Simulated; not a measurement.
# Run report: LaGe3Ir, single-point calculation

System: LaGe3Ir (I4mm, 5 atoms in the cell).
Method: DFT PBEsol, scalar-relativistic, plane waves, PAW, no spin polarisation.

The structure derives from a Materials Project entry. It belongs to a series of runs on one base structure; here: bands on a fine mesh, Fermi surface. Figures and captions count atoms from 1; the log counts them from 0 in places.

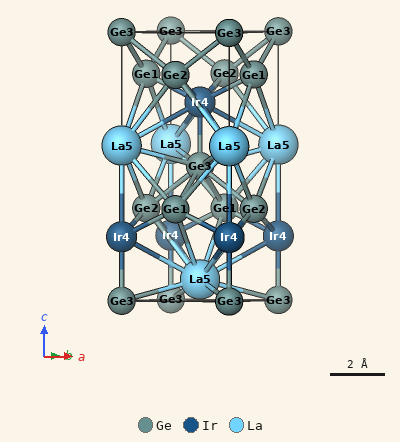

Fig. 1: The structure as given in the input (ball-and-stick view of the cell 2 times as large as that of the calculation, set on its symmetry axes, seen at an oblique angle; atoms are numbered from 1 in the order of the input).

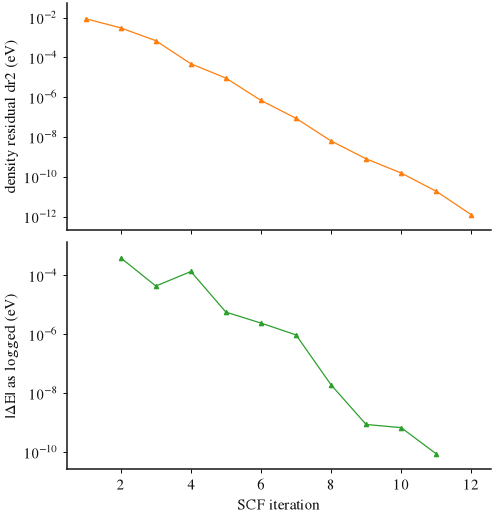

Fig. 2: Convergence of the self-consistent field: density residual dr2 and size of the energy change against the SCF iteration. The residual falls at every step.

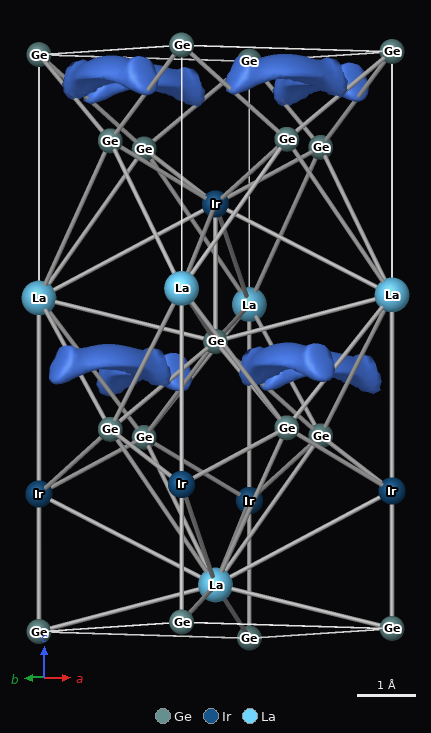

Fig. 3: Isosurface of the ELF at 0.55 (blue), seen at an oblique angle. Core shells and regions of very low density are left out. Sticks mark near contacts. The outline is the cell set on symmetry axes. Along the contacts the grid gives the following. Ge–Ir (2.41 Å): the ELF is about 0.40 at the midpoint (no shared electron pair). Ge–Ge (2.74 Å): the ELF is about 0.55 at the midpoint (no localised pair between them). In a PAW calculation such maps are meaningful between the atoms, not at the nuclei.

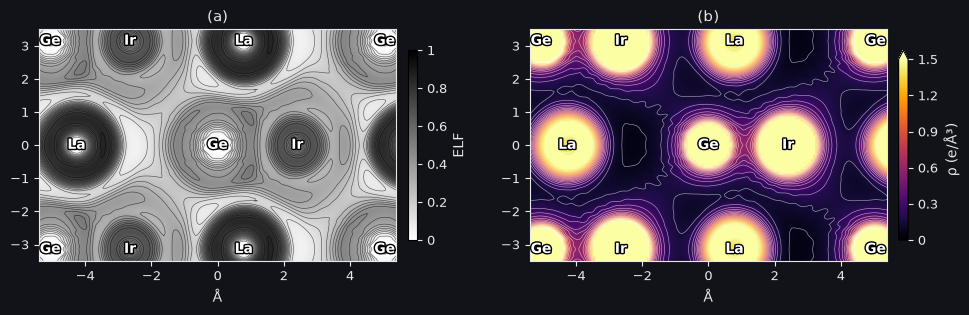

Fig. 4: (a) electron localisation function; (b) valence electron density on the (110) plane of the conventional cell. The section cuts through Ge, Ir and La sites. Ge–Ir (2.41 Å): the density is about 0.62 e/Å³ at the midpoint; the ELF is about 0.40 at the midpoint; no shared electron pair. La–Ir (3.43 Å): ρ at the midpoint is about 0.17 e/Å³; the ELF is about 0.30 at the midpoint; no localised pair between them. La–Ir (3.54 Å): ρ at the midpoint is about 0.14 e/Å³; the ELF is about 0.25 at the midpoint (no localised pair between them). Away from the nuclei the density in this plane falls to 0.06 e/Å³ at its lowest. The strong features right at Ir and La lie inside the PAW spheres (semicore, d or f shells) and say nothing about bonding.

These pictures come from the run below.

### The input
```yaml
crystal:
  lattice:
    - [-2.2236167747, 2.2236167747, 5.0517633065]
    - [2.2236167747, -2.2236167747, 5.0517633065]
    - [2.2236167747, 2.2236167747, -5.0517633065]
  atoms:
    - { symbol: Ge, position: [0.34262793, 0.84262793, 0.5] }
    - { symbol: Ge, position: [0.84262793, 0.34262793, 0.5] }
    - { symbol: Ge, position: [0.00048547, 0.00048547, 0.0] }
    - { symbol: Ir, position: [0.23877015, 0.23877015, 0.0] }
    - { symbol: La, position: [0.57852601, 0.57852601, 0.0] }
basis:
  ecutwfc: 420
  ecutrho_ratio: 4
kpoints:
  mp_grid: { grid: [10, 10, 10] }
hamiltonian:
  xc: pbesol
scf:
  occupations: { method: gaussian, width: 0.05 }
output:
  forces: true
  stress: true
  eigenvalues: true
  eigenstates:
    nscf_kmesh: { grid: [14, 14, 14] }
    de_dk: true
    e_range: [-2.5, 2.5]
  write_density: true
  write_potential: true
  elf: true
  volumetric_format: npy
```

Launch command:
```bash
dft run input.yaml --threads 8 --pin off --max-ram 15360MiB --backend cpu --events-out ev --progress --plain --runs-dir out
```

### Log
```
Engine: dft, x86_64-unknown-linux-gnu
Pseudopotentials: kind: paw
Pseudopotential: Ge, paw, valence charge 14, recommended cutoff 420 eV (normal), Ge.paw
Pseudopotential: Ir, paw, valence charge 17, recommended cutoff 420 eV (normal), Ir.paw
Pseudopotential: La, paw, valence charge 11, recommended cutoff 420 eV (normal), La.paw
Functional definition: PBEsol
  exchange = pbesol_x
  correlation = pbesol_c
Crystal: 5 atoms, lattice volume = 99.913 Å³
Basis set: ecut = 420 eV, 1977 PW (Γ), exchange–correlation on 80×80×80 points (8 copies of the dense FFT grid, shifted against one another)
Bands: 42, of which v1, the nominal top of the filled ones, is band 35 counted from 1 (34 counted from 0)
Symmetry: 8 space group operations
Space group: I4mm (ITA 107), of the structure as read, at distance tolerance 4.6e-5 Å
k-points: 102 of 1000 (time reversal used)
Non-local potential: Ge, projectors of the file, l = 0: 2, l = 1: 2, l = 2: 3, l = 3: 1
Non-local potential: Ir, projectors of the file, l = 0: 3, l = 1: 2, l = 2: 2, l = 3: 1
Non-local potential: La, projectors of the file, l = 0: 3, l = 1: 2, l = 2: 2, l = 3: 3
PAW form: soft (Blöchl's): semilocal exchange-correlation on the pseudo side does not see the compensation charge
PAW frozen core: Ge, regenerated for the run's functional, and the local potential with it (the file was generated under x = pbe(κ = 0.804, μ = 0.2195149727645171), c = pbe(β = 0.06672455060314922))
PAW frozen core: Ir, regenerated for the run's functional, and the local potential with it (the file was generated under x = pbe(κ = 0.804, μ = 0.2195149727645171), c = pbe(β = 0.06672455060314922))
PAW frozen core: La, regenerated for the run's functional, and the local potential with it (the file was generated under x = pbe(κ = 0.804, μ = 0.2195149727645171), c = pbe(β = 0.06672455060314922))
PAW one-centre angular grid: Ge, 590 points (default); XC on 64 Gauss nodes
PAW one-centre angular grid: Ir, 590 points (default); XC on 64 Gauss nodes
PAW one-centre angular grid: La, 590 points (default); XC on 64 Gauss nodes
Initial density: superposition of atomic densities (neutral atoms: chi_scale 0, normalization atom), corrected by the library's trained network
Initial wavefunctions: pseudopotential atomic-orbital guess
Functional: x = pbesol(κ = 0.804, μ = 0.12345679012345678), c = pbesol(β = 0.046)
SCF iter   1: F=—  HF=-30724.630537 eV  |F-HF|=—  |Δ(HF+E_count)|=         —  Δρ=3.59e-3  dr2=8.77e-3  ethr=1.77e-3  ⟨swp⟩=5.7  Hψ=14316  notcnv=0  defer=1
preconditioner: auto → Kerker (q_TF=auto, 2.571 Å⁻¹)  [metal: Δε(μ)=0.021 eV  Ē_g=17.288 eV  σ=0.050 eV  W_gap=0.23  n_scr=32 (ndim 8)  ℏωp=28.8 eV  f_vac=0.000  D(μ)=1.46/eV (n_scr^D=10)]
SCF iter   2: F=—  HF=-30724.630143 eV  |F-HF|=—  |Δ(HF+E_count)|=   3.94e-4  Δρ=2.02e-3  dr2=3.04e-3  ethr=1.25e-5  ⟨swp⟩=2.2  Hψ=8793  notcnv=0  defer=88
SCF iter   3: F=—  HF=-30724.630187 eV  |F-HF|=—  |Δ(HF+E_count)|=   4.36e-5  Δρ=7.95e-4  dr2=6.89e-4  ethr=4.35e-6  ⟨swp⟩=2.9  Hψ=7404  notcnv=0  defer=88
SCF iter   4: F=—  HF=-30724.630051 eV  |F-HF|=—  |Δ(HF+E_count)|=   1.36e-4  Δρ=1.97e-4  dr2=4.77e-5  ethr=9.85e-7  ⟨swp⟩=2.0  Hψ=7176  notcnv=0  defer=88
SCF iter   5: F=—  HF=-30724.630045 eV  |F-HF|=—  |Δ(HF+E_count)|=   5.66e-6  Δρ=1.03e-4  dr2=9.10e-6  ethr=6.81e-8  ⟨swp⟩=2.0  Hψ=7349  notcnv=0  defer=88
SCF iter   6: F=—  HF=-30724.630048 eV  |F-HF|=—  |Δ(HF+E_count)|=   2.41e-6  Δρ=2.04e-5  dr2=6.88e-7  ethr=1.30e-8  ⟨swp⟩=2.0  Hψ=5484  notcnv=0  defer=88
SCF iter   7: F=—  HF=-30724.630048 eV  |F-HF|=—  |Δ(HF+E_count)|=   9.54e-7  Δρ=7.04e-6  dr2=8.68e-8  ethr=9.83e-10  ⟨swp⟩=2.3  Hψ=7464  notcnv=0  defer=88
SCF iter   8: F=—  HF=-30724.630048 eV  |F-HF|=—  |Δ(HF+E_count)|=   1.92e-8  Δρ=1.77e-6  dr2=6.33e-9  ethr=1.24e-10  ⟨swp⟩=2.0  Hψ=7325  notcnv=0  defer=88
SCF iter   9: F=—  HF=-30724.630048 eV  |F-HF|=—  |Δ(HF+E_count)|=  8.66e-10  Δρ=8.97e-7  dr2=8.01e-10  ethr=9.04e-12  ⟨swp⟩=2.0  Hψ=7268  notcnv=0  defer=88
SCF iter  10: F=—  HF=-30724.630048 eV  |F-HF|=—  |Δ(HF+E_count)|=  6.77e-10  Δρ=3.82e-7  dr2=1.55e-10  ethr=1.14e-12  ⟨swp⟩=2.2  Hψ=7500  notcnv=0  defer=88
SCF iter  11: F=—  HF=-30724.630048 eV  |F-HF|=—  |Δ(HF+E_count)|=  8.73e-11  Δρ=1.18e-7  dr2=1.87e-11  ethr=1.00e-12  ⟨swp⟩=2.2  Hψ=5787  notcnv=0  defer=88
SCF iter  12: F=-30724.630048 eV  HF=-30724.630048 eV  |F-HF|=0.00e0  |Δ(HF+E_count)|=    0.00e0  Δρ=3.22e-8  dr2=1.25e-12  ethr=1.00e-12  ⟨swp⟩=10.2  Hψ=21152  notcnv=0
SCF 1 converged in 12 iterations: F = -30724.630048 eV  dr2 = 1.25e-12
  greatest PAW one-centre occupation: 1.000 electrons in one spin orbital (limit 2), on the Ir atom at site 3 (counted from 0), in its partial waves of l = 0
NSCF: frozen V_eff on 244 k-points
SCF converged after 12 iterations
Free energy (F): -30724.630048 eV
Harris-Foulkes:  -30724.630048 eV  (|F-HF|=0.00e0)
Internal energy: -30724.628273 eV  (E = F + TS)
E sigma→0 (E₀):  -30724.629161 eV
Entropy (-TS):   -0.001775 eV (-0.355 meV/atom)
Fermi energy:    13.982708 eV
--- Per-component energies (eV) ---
  E_band       = -509.152684
  E_kinetic    = 1151.871445
  E_local      = -9003.079590  (includes V_loc(G=0)·N_el)
  E_nonlocal   = 1433.200394
  E_hartree    = 3895.434417
  E_xc         = -631.973797
  E_vxc        = -644.053288  (∫ρ·V_xc dr)
  E_paw        = -20354.502898  (= ΣΔE_a)
  E_vpaw       = -1237.961505  (= ΣTr[D̂ρ^β])
  E_aug_tail   = 0.000989  (compensation charges beyond the density's cutoff)
  E_ewald      = -7218.767836
  E_core_change = 3.188603  (= ΣΔE_core)
  E_smearing   = -0.001775  (= −TS)
  E_closure    = 0.000000  (closes the sum)
  Σ components = -30724.630048   (vs F -30724.630048, Δ=0.00e0)
--- Forces (eV/Å), atoms counted from 1 ---
  atom   1  Ge     0.00000000     0.00000000    -0.02887112
  atom   2  Ge    -0.00000000     0.00000000    -0.02887112
  atom   3  Ge    -0.00000000     0.00000000     0.03513845
  atom   4  Ir    -0.00000000     0.00000000     0.01269735
  atom   5  La     0.00000000    -0.00000000     0.00990651
  max |Σ_I F_I| component: 5.95e-8 eV/Å
--- Stress (GPa, compression-positive) ---
       -2.356731       0.000000      -0.000000
        0.000000      -2.356731      -0.000000
       -0.000000       0.000000      -2.343147
  P = ⅓ Tr σ = -2.3522 GPa (-23.522 kbar)
--- Band table (eV; the first three rows and the last of 102) ---
  k-point 0: bands = ["-78.1211", "-35.0332", "-35.0332", "-35.0042", "-18.7789", "-10.7117", "-10.6951", "-10.6723", "-10.6719", "-10.6719", "-10.5915", "-10.5862", "-10.5704", "-10.5704", "-10.5628", "-10.4908", "-10.4698", "-10.4429", "-10.4290", "-10.4290", "-2.6214", "-2.4594", "-2.4594", "1.8471", "6.4835", "6.4951", "9.0675", "9.0675", "9.9537", "10.7575", "11.1930", "11.3169", "12.4943", "12.4943", "13.9155", "13.9155", "15.2033", "15.2663", "15.8286", "15.8590", "15.8590", "16.0037"]
  k-point 1: bands = ["-78.1211", "-35.0333", "-35.0333", "-35.0041", "-18.7770", "-10.7102", "-10.6903", "-10.6749", "-10.6711", "-10.6710", "-10.5965", "-10.5843", "-10.5736", "-10.5706", "-10.5625", "-10.4905", "-10.4695", "-10.4440", "-10.4293", "-10.4290", "-2.6166", "-2.4924", "-2.4786", "2.0277", "6.2443", "6.4867", "8.7848", "9.1762", "10.2339", "11.0609", "11.1098", "11.2594", "12.5624", "12.7002", "12.9929", "13.6547", "15.4222", "15.5010", "15.8362", "15.8363", "15.8604", "16.0174"]
  k-point 2: bands = ["-78.1211", "-35.0337", "-35.0337", "-35.0039", "-18.7719", "-10.7067", "-10.6804", "-10.6774", "-10.6698", "-10.6694", "-10.6100", "-10.5814", "-10.5787", "-10.5708", "-10.5615", "-10.4899", "-10.4678", "-10.4461", "-10.4305", "-10.4295", "-2.6130", "-2.5551", "-2.5286", "2.5199", "5.7432", "6.4090", "8.5163", "9.4400", "10.2651", "10.6870", "11.1831", "11.7158", "12.0949", "12.4999", "12.9778", "13.7564", "15.4854", "15.7431", "15.7723", "15.8497", "15.8910", "16.0252"]
  k-point 101: bands = ["-78.1211", "-35.0332", "-35.0332", "-35.0042", "-18.7774", "-10.7128", "-10.6948", "-10.6721", "-10.6719", "-10.6719", "-10.5915", "-10.5833", "-10.5703", "-10.5703", "-10.5642", "-10.4910", "-10.4692", "-10.4439", "-10.4288", "-10.4288", "-2.7674", "-2.4671", "-2.4671", "2.7002", "5.1470", "6.3034", "9.5044", "9.5098", "9.5098", "11.2390", "11.5234", "11.5234", "11.7774", "13.6778", "14.7901", "14.7901", "14.9268", "15.3115", "15.8009", "15.8041", "15.9365", "15.9365"]
--- Fermi surface from the table of eigenstates, both spin states counted (twice the sheets' area in a run without spin) ---
  How far the three rows differ hints at the mesh's error and does not bound it.
  reading                E - E_F (eV)   area (Å⁻²)  resistivity times mean free path along x, y, z (Ω·m²), under one mean free path over the surface
  by tetrahedra               -0.0240       13.615  2.5805e-15  2.5805e-15  1.7826e-15
  by the states' slopes       -0.0201       13.962  2.4222e-15  2.4222e-15  1.8369e-15
  on every second point       -0.0303       12.098  2.9791e-15  2.9791e-15  1.9387e-15
```

### Key numbers

- outcome: converged
- space group (tolerance 0.01 Å): I4mm (107)
- electrons treated: 70
- free energy: −30724.6300 eV
- Fermi energy: 13.983 eV
- gap on the k-point mesh: none (metallic)
- pressure: −2.35 GPa
- largest force (length of the vector): 0.035 eV/Å
- hardware: 8 threads of Intel Xeon (Sapphire Rapids), 32 GiB of memory available, shared host
- wall time: 13 s (CPU time 95 s)
- peak memory: 1.1 GiB

Spin–orbit coupling is left out, which matters for Ir.
